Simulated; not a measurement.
YF$_{3}$: field-gradient calculation

- system: YF$_{3}$ (16 atoms in the cell)
- method: DFT, r2SCAN, plane-wave PAW, default files, scalar-relativistic, no spin polarisation

The structure derives from a Materials Project entry. It belongs to a series of runs on one base structure; here: functional r2SCAN. Figures and captions count atoms from 1; the log counts them from 0 in places.

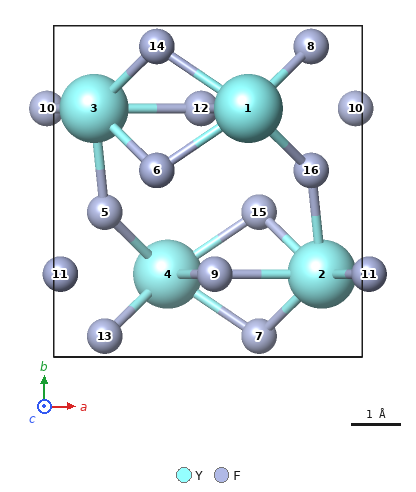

*The input geometry (ball-and-stick view of the cell of the calculation, along the c axis; atoms are numbered from 1 in the order of the input).*

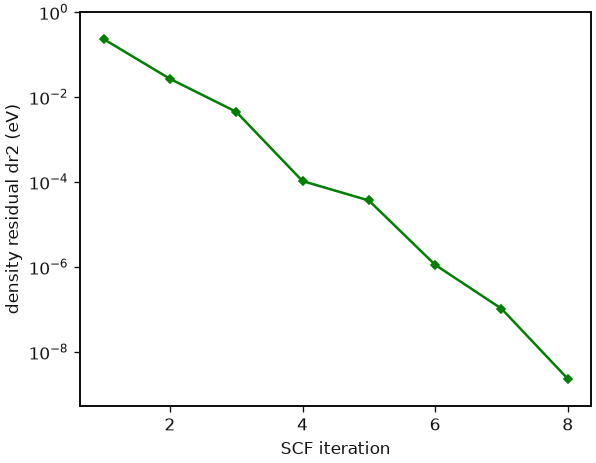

*Convergence of the self-consistent field: density residual dr2 against the SCF iteration.*

The residual falls at every step.

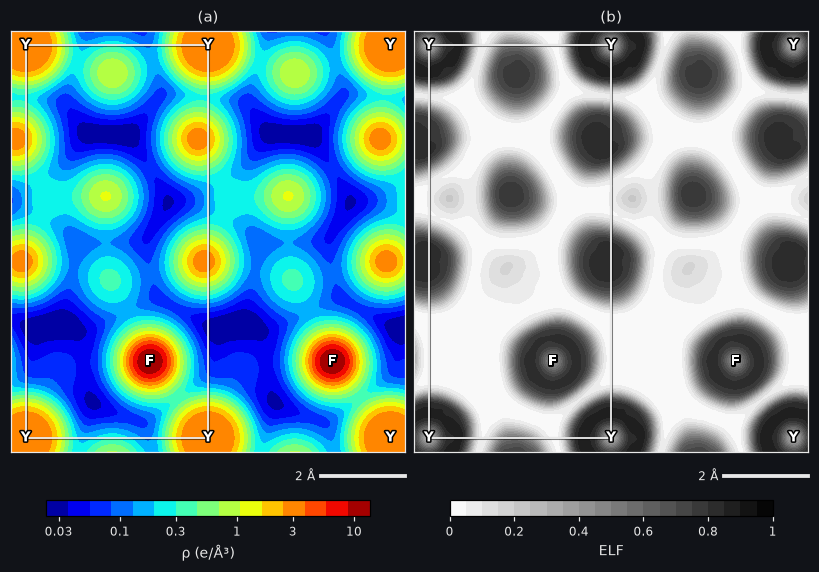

*(a) valence charge density (pseudo); (b) electron localisation function on the (110) plane of the conventional cell.*

Atoms in the plane: Y and F. Away from the nuclei the density in this plane falls to 0.02 e/Å³ at its lowest. The strong features right at Y lie inside the PAW spheres (semicore, d or f shells) and say nothing about bonding. In a PAW calculation such maps are meaningful between the atoms, not at the nuclei.

The input and output of the run follow.

### Input
```yaml
crystal:
  lattice:
    - [6.38818413, 0.0, 0.0]
    - [0.0, 6.85619609, 0.0]
    - [0.0, 0.0, 4.35539975]
  atoms:
    - { symbol: "Y", position: [0.63082763, 0.75, 0.93669724] }
    - { symbol: "Y", position: [0.86917237, 0.25, 0.43669724] }
    - { symbol: "Y", position: [0.13082763, 0.75, 0.56330276] }
    - { symbol: "Y", position: [0.36917237, 0.25, 0.06330276] }
    - { symbol: F, position: [0.16554485, 0.43706078, 0.38135667] }
    - { symbol: F, position: [0.33445515, 0.56293922, 0.88135667] }
    - { symbol: F, position: [0.66554485, 0.06293922, 0.11864333] }
    - { symbol: F, position: [0.83445515, 0.93706078, 0.61864333] }
    - { symbol: F, position: [0.52183381, 0.25, 0.58597858] }
    - { symbol: F, position: [0.97816619, 0.75, 0.08597858] }
    - { symbol: F, position: [0.02183381, 0.25, 0.91402142] }
    - { symbol: F, position: [0.47816619, 0.75, 0.41402142] }
    - { symbol: F, position: [0.16554485, 0.06293922, 0.38135667] }
    - { symbol: F, position: [0.33445515, 0.93706078, 0.88135667] }
    - { symbol: F, position: [0.66554485, 0.43706078, 0.11864333] }
    - { symbol: F, position: [0.83445515, 0.56293922, 0.61864333] }
kpoints:
  mp_grid: { grid: [4, 4, 6] }
scf:
  occupations: { method: fermi_dirac, width: 0.01 }
hamiltonian:
  xc: r2scan
  pseudopotentials: { kind: paw }
output:
  forces: true
  stress: true
  populations: true
  efg: { contact_densities: true }
  write_density: true
  write_potential: true
  elf: true
  volumetric_format: npy
```

Launch command:
```bash
dft run input.yaml --threads 4 --pin off --max-ram 8192MiB --backend cpu --events-out ev --progress --plain --runs-dir out
```

### The program's output
```
Y: output.efg is read without spin–orbit coupling, which moves field gradients at and beside such atoms by some per cent and up to a factor of two; PAW files take it under magnetization.noncollinear and magnetization.spin_orbit
Engine: dft, aarch64-unknown-linux-gnu
Pseudopotentials: kind: paw
Pseudopotential: Y, paw, valence charge 11, recommended cutoff 500 eV (meta_gga), Y.paw
Pseudopotential: F, paw, valence charge 7, recommended cutoff 500 eV (meta_gga), F.paw
Functional definition: r2SCAN
  parameter k0 = 0.174
  parameter k1 = 0.065
  parameter a1 = 4.9479
  exchange = r2scan_x(k0 = k0, k1 = k1, a1 = a1)
  correlation = r2scan_c
Crystal: 16 atoms, lattice volume = 190.761 Å³
Basis set: ecut = 500 eV, 4833 PW (Γ), exchange–correlation on 192×216×128 points (64 copies of the dense FFT grid, shifted against one another)
Bands: 80, of which v1, the nominal top of the filled ones, is band 64 counted from 1 (63 counted from 0)
Symmetry: 8 space group operations
Space group: Pnma (ITA 62), of the structure as read, at distance tolerance 5.8e-5 Å
k-points: 36 of 96
Non-local potential: Y, projectors of the file, l = 0: 3, l = 1: 2, l = 2: 2, l = 3: 1
Non-local potential: F, projectors of the file, l = 0: 2, l = 1: 2, l = 2: 1
PAW form: soft (Blöchl's): semilocal exchange-correlation on the pseudo side does not see the compensation charge
PAW frozen core: Y, regenerated for the run's functional (the file was generated under x = pbe(κ = 0.804, μ = 0.2195149727645171), c = pbe(β = 0.06672455060314922))
PAW frozen core: F, regenerated for the run's functional (the file was generated under x = pbe(κ = 0.804, μ = 0.2195149727645171), c = pbe(β = 0.06672455060314922))
PAW one-centre angular grid: Y, 590 points (default); XC on 160 Gauss nodes
PAW one-centre angular grid: F, 302 points (default); XC on 160 Gauss nodes
Initial density: superposition of atomic densities (neutral atoms: chi_scale 0, normalization atom), corrected by the library's trained network
Initial wavefunctions: pseudopotential atomic-orbital guess
Functional: x = r2scan, c = r2scan; τ floored in thin density (d = 2e-4 eV/Å³)
SCF iter   1: F=—  HF=-25192.789461 eV  |F-HF|=—  |Δ(HF+E_count)|=         —  Δρ=1.10e-2  dr2=2.32e-1  dr2_τ=4.70e-1  ethr=1.77e-3  ⟨swp⟩=6.0  Hψ=9902  notcnv=0  defer=32
preconditioner: auto → Resta (q_TF=auto, 2.553 Å⁻¹)  ε∞=3.4  [insulator: Δε(μ)=9.039 eV  Ē_g=19.042 eV  σ=0.010 eV  W_gap=1.00  n_scr=54 (ndim 8)  ℏωp=29.5 eV  f_vac=0.034  D(μ)=0.00/eV (n_scr^D=0)  ε∞_Penn≈3.4]
SCF iter   2: F=—  HF=-25193.037333 eV  |F-HF|=—  |Δ(HF+E_count)|=   2.48e-1  Δρ=4.79e-3  dr2=2.69e-2  dr2_τ=5.14e-3  ethr=1.82e-4  ⟨swp⟩=2.0  Hψ=5501  notcnv=0  defer=327
SCF iter   3: F=—  HF=-25193.032308 eV  |F-HF|=—  |Δ(HF+E_count)|=   5.03e-3  Δρ=1.89e-3  dr2=4.49e-3  dr2_τ=5.91e-4  ethr=2.10e-5  ⟨swp⟩=3.8  Hψ=4898  notcnv=0  defer=327
SCF iter   4: F=—  HF=-25193.031240 eV  |F-HF|=—  |Δ(HF+E_count)|=   1.07e-3  Δρ=3.09e-4  dr2=1.05e-4  dr2_τ=1.72e-5  ethr=3.51e-6  ⟨swp⟩=2.9  Hψ=4760  notcnv=0  defer=327
SCF iter   5: F=—  HF=-25193.031281 eV  |F-HF|=—  |Δ(HF+E_count)|=   4.04e-5  Δρ=1.84e-4  dr2=3.67e-5  dr2_τ=4.14e-6  ethr=8.21e-8  ⟨swp⟩=2.0  Hψ=4568  notcnv=0  defer=327
SCF iter   6: F=—  HF=-25193.031703 eV  |F-HF|=—  |Δ(HF+E_count)|=   4.22e-4  Δρ=2.77e-5  dr2=1.12e-6  dr2_τ=1.25e-7  ethr=2.86e-8  ⟨swp⟩=2.0  Hψ=4495  notcnv=0  defer=327
SCF iter   7: F=—  HF=-25193.031703 eV  |F-HF|=—  |Δ(HF+E_count)|=   3.35e-7  Δρ=7.80e-6  dr2=1.04e-7  dr2_τ=9.26e-9  ethr=7.81e-11  ⟨swp⟩=13.8  Hψ=21159  notcnv=0
SCF iter   8: F=-25193.031703 eV  HF=-25193.031703 eV  |F-HF|=5.09e-11  |Δ(HF+E_count)|=   6.84e-9  Δρ=1.09e-6  dr2=2.32e-9  dr2_τ=1.93e-10  ethr=7.81e-11  ⟨swp⟩=7.0  Hψ=15697  notcnv=0
SCF 1 converged in 8 iterations: F = -25193.031703 eV  dr2 = 2.32e-9
  greatest PAW one-centre occupation: 0.996 electrons in one spin orbital (limit 2), on the Y atom at site 3 (counted from 0), in its partial waves of l = 0
SCF converged after 8 iterations
Free energy (F): -25193.031703 eV
Harris-Foulkes:  -25193.031703 eV  (|F-HF|=5.09e-11)
Internal energy: -25193.031703 eV  (E = F + TS)
E sigma→0 (E₀):  -25193.031703 eV
Fermi energy:    9.346830 eV
--- Per-component energies (eV) ---
  E_band       = -757.320282
  E_kinetic    = 3725.378107
  E_local      = -8217.318240  (includes V_loc(G=0)·N_el)
  E_nonlocal   = 1069.261649
  E_hartree    = 2921.793652
  E_xc         = -1634.785522
  E_vxc        = -2296.426924  (∫ρ·V_xc dr)
  E_paw        = -13803.380234  (= ΣΔE_a)
  E_vpaw       = -1031.532559  (= ΣTr[D̂ρ^β])
  E_aug_tail   = 0.012467  (compensation charges beyond the density's cutoff)
  E_vtau       = 149.718988  (kinetic-family band-sum trace: ∫τ·v_τ [+ j·A + Jᵃ·Aᵃ] dr)
  E_ewald      = -9253.001070
  E_core_change = -0.992512  (= ΣΔE_core)
  E_smearing   = -0.000000  (= −TS)
  E_closure    = 0.000000  (closes the sum)
  Σ components = -25193.031703   (vs F -25193.031703, Δ=0.00e0)
--- Forces (eV/Å), atoms counted from 1 ---
  atom   1  Y      0.00079675     0.00000000     0.00332023
  atom   2  Y     -0.00079675     0.00000000     0.00332023
  atom   3  Y      0.00079675    -0.00000000    -0.00332023
  atom   4  Y     -0.00079675    -0.00000000    -0.00332023
  atom   5  F     -0.00795983    -0.01861835     0.00164035
  atom   6  F      0.00795983     0.01861835     0.00164035
  atom   7  F     -0.00795983     0.01861835    -0.00164035
  atom   8  F      0.00795983    -0.01861835    -0.00164035
  atom   9  F      0.00866332     0.00000000     0.01241439
  atom  10  F     -0.00866332    -0.00000000     0.01241439
  atom  11  F      0.00866332     0.00000000    -0.01241439
  atom  12  F     -0.00866332    -0.00000000    -0.01241439
  atom  13  F     -0.00795983     0.01861835     0.00164035
  atom  14  F      0.00795983    -0.01861835     0.00164035
  atom  15  F     -0.00795983    -0.01861835    -0.00164035
  atom  16  F      0.00795983     0.01861835    -0.00164035
  max |Σ_I F_I| component: 6.94e-18 eV/Å
--- Stress (GPa, compression-positive) ---
        0.228453       0.000000       0.000000
        0.000000       0.278383       0.000000
        0.000000       0.000000       0.472441
  P = ⅓ Tr σ = 0.3264 GPa (3.264 kbar)
--- PAW observables at the nuclei: V_zz in 10²¹ V/m², potentials from the cell's mean, atoms counted from 1 ---
  atom   1  Y  V_zz =    +6.784556   η = 0.4377   by run symmetry: allowed
            electrostatic potential = -5713.447789 V   contact ρ = 443555.617858 e/Å³
  atom   2  Y  V_zz =    +6.784556   η = 0.4377   by run symmetry: allowed
            electrostatic potential = -5713.447789 V   contact ρ = 443555.617858 e/Å³
  atom   3  Y  V_zz =    +6.784556   η = 0.4377   by run symmetry: allowed
            electrostatic potential = -5713.447789 V   contact ρ = 443555.617858 e/Å³
  atom   4  Y  V_zz =    +6.784556   η = 0.4377   by run symmetry: allowed
            electrostatic potential = -5713.447789 V   contact ρ = 443555.617858 e/Å³
  atom   5  F  V_zz =    -4.996296   η = 0.4649   by run symmetry: allowed
            electrostatic potential = -740.636018 V   contact ρ = 3119.570766 e/Å³
  atom   6  F  V_zz =    -4.996296   η = 0.4649   by run symmetry: allowed
            electrostatic potential = -740.636018 V   contact ρ = 3119.570766 e/Å³
  atom   7  F  V_zz =    -4.996296   η = 0.4649   by run symmetry: allowed
            electrostatic potential = -740.636018 V   contact ρ = 3119.570766 e/Å³
  atom   8  F  V_zz =    -4.996296   η = 0.4649   by run symmetry: allowed
            electrostatic potential = -740.636018 V   contact ρ = 3119.570766 e/Å³
  atom   9  F  V_zz =    -5.338815   η = 0.3442   by run symmetry: allowed
            electrostatic potential = -740.783221 V   contact ρ = 3119.637448 e/Å³
  atom  10  F  V_zz =    -5.338815   η = 0.3442   by run symmetry: allowed
            electrostatic potential = -740.783221 V   contact ρ = 3119.637448 e/Å³
  atom  11  F  V_zz =    -5.338815   η = 0.3442   by run symmetry: allowed
            electrostatic potential = -740.783221 V   contact ρ = 3119.637448 e/Å³
  atom  12  F  V_zz =    -5.338815   η = 0.3442   by run symmetry: allowed
            electrostatic potential = -740.783221 V   contact ρ = 3119.637448 e/Å³
  atom  13  F  V_zz =    -4.996296   η = 0.4649   by run symmetry: allowed
            electrostatic potential = -740.636018 V   contact ρ = 3119.570766 e/Å³
  atom  14  F  V_zz =    -4.996296   η = 0.4649   by run symmetry: allowed
            electrostatic potential = -740.636018 V   contact ρ = 3119.570766 e/Å³
  atom  15  F  V_zz =    -4.996296   η = 0.4649   by run symmetry: allowed
            electrostatic potential = -740.636018 V   contact ρ = 3119.570766 e/Å³
  atom  16  F  V_zz =    -4.996296   η = 0.4649   by run symmetry: allowed
            electrostatic potential = -740.636018 V   contact ρ = 3119.570766 e/Å³
--- Band table (eV; the first three rows and the last of 36) ---
  k-point 0: bands = ["-34.7784", "-34.7484", "-34.7241", "-34.7166", "-17.5051", "-17.3321", "-17.2904", "-16.8329", "-16.5810", "-16.5398", "-16.4842", "-16.0655", "-16.0530", "-16.0388", "-15.9705", "-15.9275", "-14.0630", "-14.0481", "-14.0226", "-13.9832", "-13.9791", "-13.8742", "-13.7403", "-13.6362", "-13.4220", "-12.9384", "-12.9311", "-12.7162", "1.3154", "1.9012", "1.9228", "1.9267", "2.0433", "2.1086", "2.2222", "2.3626", "2.5429", "2.6925", "2.8310", "2.8758", "2.9456", "2.9885", "3.1483", "3.2166", "3.2997", "3.4618", "3.6530", "3.6798", "3.6826", "3.7326", "3.8463", "3.8705", "3.8957", "3.9502", "4.1816", "4.2012", "4.2891", "4.5228", "4.6634", "4.7257", "4.8290", "4.8802", "4.9220", "4.9621", "13.7956", "13.9985", "14.0988", "14.2169", "14.3855", "14.5639", "14.5875", "14.6569", "14.7862", "14.9145", "15.0701", "15.1675", "15.2299", "15.5880", "15.6397", "15.7393"]
  k-point 1: bands = ["-34.7748", "-34.7479", "-34.7242", "-34.7168", "-17.4519", "-17.2805", "-17.2622", "-16.8508", "-16.6195", "-16.5855", "-16.5342", "-16.2443", "-16.2268", "-16.0096", "-16.0028", "-15.9488", "-14.0565", "-13.9955", "-13.9768", "-13.9278", "-13.8239", "-13.7491", "-13.6730", "-13.6026", "-13.3937", "-12.9846", "-12.9532", "-12.7627", "1.4420", "1.7470", "1.7991", "1.8456", "1.9678", "2.1130", "2.1553", "2.4696", "2.5966", "2.8155", "2.8587", "2.9204", "2.9890", "3.0308", "3.1272", "3.1443", "3.4582", "3.5097", "3.5548", "3.6401", "3.6564", "3.6949", "3.8915", "3.9102", "3.9573", "4.0182", "4.1645", "4.2976", "4.3087", "4.5939", "4.5967", "4.6022", "4.7587", "4.7752", "4.9060", "4.9571", "13.8809", "14.0245", "14.2068", "14.2230", "14.2477", "14.3958", "14.5863", "14.6551", "14.9024", "14.9388", "15.0355", "15.1252", "15.2760", "15.4232", "15.7603", "15.8129"]
  k-point 2: bands = ["-34.7657", "-34.7492", "-34.7233", "-34.7179", "-17.3005", "-17.1840", "-17.1603", "-16.8928", "-16.8158", "-16.7974", "-16.4693", "-16.4044", "-16.3873", "-16.1466", "-16.1307", "-16.0503", "-14.0254", "-13.9271", "-13.8647", "-13.7740", "-13.6912", "-13.6050", "-13.4563", "-13.3525", "-13.2952", "-13.1380", "-13.0333", "-12.8969", "1.5241", "1.5803", "1.6481", "1.8326", "1.9355", "2.0178", "2.2144", "2.6447", "2.6815", "2.8257", "2.8318", "2.8920", "2.9278", "3.1154", "3.1941", "3.4790", "3.5131", "3.5576", "3.6019", "3.6157", "3.6479", "3.7024", "3.7775", "3.9147", "3.9348", "3.9874", "4.0491", "4.3496", "4.3735", "4.4743", "4.4842", "4.6094", "4.6636", "4.7102", "4.9552", "4.9700", "13.7668", "13.8712", "14.0985", "14.1917", "14.2591", "14.3079", "14.6906", "14.8178", "14.8407", "15.0143", "15.0463", "15.2833", "15.3525", "15.5951", "15.6038", "15.8204"]
  k-point 35: bands = ["-34.7381", "-34.7381", "-34.7381", "-34.7381", "-17.2840", "-17.2840", "-17.2840", "-17.2840", "-16.5526", "-16.5526", "-16.5526", "-16.5526", "-16.0653", "-16.0653", "-16.0653", "-16.0653", "-13.9871", "-13.9871", "-13.9871", "-13.9871", "-13.6671", "-13.6671", "-13.6671", "-13.6671", "-12.8867", "-12.8867", "-12.8867", "-12.8867", "1.9137", "1.9137", "1.9137", "1.9137", "2.0948", "2.0948", "2.0948", "2.0948", "2.6324", "2.6324", "2.6324", "2.6324", "3.2171", "3.2171", "3.2171", "3.2171", "3.4415", "3.4415", "3.4415", "3.4415", "3.8534", "3.8534", "3.8534", "3.8534", "4.2017", "4.2017", "4.2017", "4.2017", "4.3820", "4.3820", "4.3820", "4.3820", "4.7870", "4.7870", "4.7870", "4.7870", "14.0170", "14.0170", "14.0170", "14.0170", "14.4915", "14.4915", "14.4915", "14.4915", "15.1459", "15.1459", "15.1459", "15.1459", "15.6055", "15.6055", "15.6055", "15.6055"]
--- Löwdin populations: 16 sites ---
  site symbol       q [e]
     0      Y      9.5028
     1      Y      9.5028
     2      Y      9.5028
     3      Y      9.5028
     4      F      7.4639
     5      F      7.4639
     6      F      7.4639
     7      F      7.4639
     8      F      7.4888
     9      F      7.4888
    10      F      7.4888
    11      F      7.4888
    12      F      7.4639
    13      F      7.4639
    14      F      7.4639
    15      F      7.4639
  spilling = 0.002516 (of n_electrons = 128.000000)
```

### File populations.tsv
```
# site	symbol	l	j	q
# orbitals = lowdin
# n_electrons = 128.000000
# spilling = 0.002516
0	Y	0_4S	-	1.973010
0	Y	0_5S	-	0.294312
0	Y	1_4P	-	5.983050
0	Y	2_4D	-	1.252453
1	Y	0_4S	-	1.973010
1	Y	0_5S	-	0.294312
1	Y	1_4P	-	5.983050
1	Y	2_4D	-	1.252453
2	Y	0_4S	-	1.973010
2	Y	0_5S	-	0.294312
2	Y	1_4P	-	5.983050
2	Y	2_4D	-	1.252453
3	Y	0_4S	-	1.973010
3	Y	0_5S	-	0.294312
3	Y	1_4P	-	5.983050
3	Y	2_4D	-	1.252453
4	F	0_2S	-	1.848540
4	F	1_2P	-	5.615370
5	F	0_2S	-	1.848540
5	F	1_2P	-	5.615370
6	F	0_2S	-	1.848540
6	F	1_2P	-	5.615370
7	F	0_2S	-	1.848540
7	F	1_2P	-	5.615370
8	F	0_2S	-	1.859026
8	F	1_2P	-	5.629808
9	F	0_2S	-	1.859026
9	F	1_2P	-	5.629808
10	F	0_2S	-	1.859026
10	F	1_2P	-	5.629808
11	F	0_2S	-	1.859026
11	F	1_2P	-	5.629808
12	F	0_2S	-	1.848540
12	F	1_2P	-	5.615370
13	F	0_2S	-	1.848540
13	F	1_2P	-	5.615370
14	F	0_2S	-	1.848540
14	F	1_2P	-	5.615370
15	F	0_2S	-	1.848540
15	F	1_2P	-	5.615370
```

### File v_z.tsv
```
# z_ang	v_es[eV]	v_tot[eV]
# format = dft-planar-average/11
# xc	r2scan
# density_cutoff_ev	2000
# datasets	Y=:simpson_from_first_knot:soft:shift=0	F=:simpson_from_first_knot:soft:shift=0
# lattice	6.388184130	0.000000000	0.000000000
# lattice	0.000000000	6.856196090	0.000000000
# lattice	0.000000000	0.000000000	4.355399750
# sites	16
# site	39	4.029843055	5.142147067	4.079690925
# site	39	5.552433140	1.714049023	1.901991050
# site	39	0.835750990	5.142147067	2.453408700
# site	39	2.358341075	1.714049023	0.275708825
# site	9	1.057530984	2.996574411	1.660960745
# site	9	2.136561081	3.859621679	3.838660620
# site	9	4.251623049	0.431523634	0.516739130
# site	9	5.330653146	6.424672456	2.694439005
# site	9	3.333570464	1.714049023	2.552170961
# site	9	6.248705731	5.142147067	0.374471086
# site	9	0.139478399	1.714049023	3.980928664
# site	9	3.054613666	5.142147067	1.803228789
# site	9	1.057530984	0.431523634	1.660960745
# site	9	2.136561081	6.424672456	3.838660620
# site	9	4.251623049	2.996574411	0.516739130
# site	9	5.330653146	3.859621679	2.694439005
0.000000	1.933608e0	-1.066069e1
0.136106	2.069963e0	-1.040889e1
0.272212	2.280091e0	-9.837655e0
0.408319	2.630586e0	-8.960603e0
0.544425	3.351484e0	-7.707548e0
0.680531	4.402613e0	-6.163089e0
0.816637	5.692028e0	-4.409111e0
0.952744	6.947705e0	-2.849687e0
1.088850	7.492661e0	-2.223491e0
1.224956	6.947705e0	-2.849687e0
1.361062	5.692028e0	-4.409111e0
1.497169	4.402613e0	-6.163089e0
1.633275	3.351484e0	-7.707548e0
1.769381	2.630586e0	-8.960603e0
1.905487	2.280091e0	-9.837655e0
2.041594	2.069963e0	-1.040889e1
2.177700	1.933608e0	-1.066069e1
2.313806	2.069963e0	-1.040889e1
2.449912	2.280091e0	-9.837655e0
2.586019	2.630586e0	-8.960603e0
2.722125	3.351484e0	-7.707548e0
2.858231	4.402613e0	-6.163089e0
2.994337	5.692028e0	-4.409111e0
3.130444	6.947705e0	-2.849687e0
3.266550	7.492661e0	-2.223491e0
3.402656	6.947705e0	-2.849687e0
3.538762	5.692028e0	-4.409111e0
3.674869	4.402613e0	-6.163089e0
3.810975	3.351484e0	-7.707548e0
3.947081	2.630586e0	-8.960603e0
4.083187	2.280091e0	-9.837655e0
4.219294	2.069963e0	-1.040889e1
```

### Key numbers

| quantity | value |
| --- | --- |
| outcome | converged |
| space group (tolerance 0.01 Å) | Pnma (62) |
| electrons treated | 128 |
| free energy | −25193.0317 eV |
| Fermi energy | 9.347 eV |
| gap on the k-point mesh | 8.70 eV |
| pressure | 0.33 GPa |
| field gradient V_zz (10²¹ V/m²) | Y 6.78, Y 6.78, Y 6.78, Y 6.78, F −5.00, F −5.00, F −5.00, F −5.00 (the first 8 of 16 sites) |
| largest force (length of the vector) | 0.020 eV/Å |
| hardware | 4 threads of Arm Neoverse N1, 54 GiB of memory available, shared host |
| wall time | 51 s (CPU time 3.3 min) |
| peak memory | 1.3 GiB |

### Remarks

The program warns: the field gradients leave out spin–orbit coupling.
